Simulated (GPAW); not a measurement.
The V K edge of atom 2 in VPbO3 (Pm-3m), with 6 O at 1.97 Å (octahedral, site symmetry m-3m), was computed in 2 ways: excited-electron core hole (neutral cell) and no core hole. Program and functional: GPAW, LDA + U, without spin-orbit coupling, Gaussian full width 1.01 eV up to 4 eV, rising linearly to 3.5 eV at 25 eV; cells of 5 and 20 atoms (the run without a hole in the smaller).

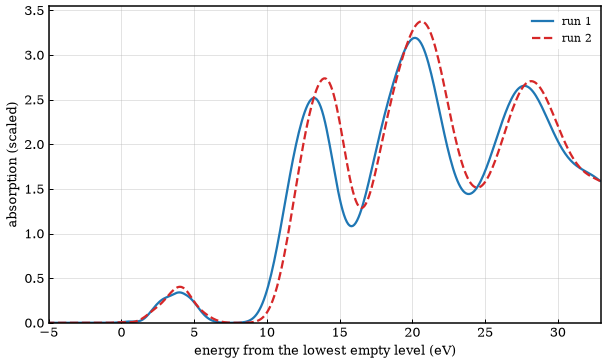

Each run is counted from its own lowest empty level or Fermi level and scaled to a mean of 1 over its first 20 eV.

**Question.** Which run is which?

Run 1: no core hole (area from −2 to 6 eV 1.0, main maxima 4.0 eV (0.34), 13.2 eV (2.52), 20.2 eV (3.19) and 27.7 eV (2.65)). Run 2: excited-electron core hole (neutral cell) (area from −2 to 6 eV 1.1, main maxima 4.0 eV (0.40), 14.0 eV (2.74), 20.6 eV (3.38) and 28.2 eV (2.71)). With each curve scaled to its own mean, the area from −2 to 6 eV with the hole is 1.1 against 1.0, and the centre of weight from −1 to 20 eV moves by +0.2 eV (first and strongest maxima below 20 eV: 4.0 eV (0.34) and 13.2 eV (2.52) without the hole, 4.0 eV (0.40) and 14.0 eV (2.74) with it); the shape changes all the same, by 16 % r.m.s.

Measured cost of the runs behind these results (GPAW, LDA+U, spin-polarised, VPbO3, cutoff 500 eV), all on 4 MPI ranks of Arm Neoverse N1, shared host:

| run | atoms | k-mesh | spectrum's k-mesh | empty bands | core hole | wall time |
| --- | --- | --- | --- | --- | --- | --- |
| SCF | 5 | 6×6×6 | – | – | – | 31 s |
| core-level spectrum | 5 | 9×9×9 | 7×7×7 | 44 | – | 83 s |
| core-level spectrum | 20 | 5×5×5 | 5×5×5 | 167 | XCH | 39 min |

[Hosts, paths, dates, database ids (printed as entryN), source tags and the programs' standing remarks are cut or masked in the printed files.]

[Lists of maxima count a maximum above −3 eV only where it reaches 4 % of the highest in the window and stands out from its surroundings by 2 % of it (1.5 % where it reaches 55 %); shoulders and weaker maxima are passed over, and of the rest the first, up to two pre-edge ones and the few strongest are named.]
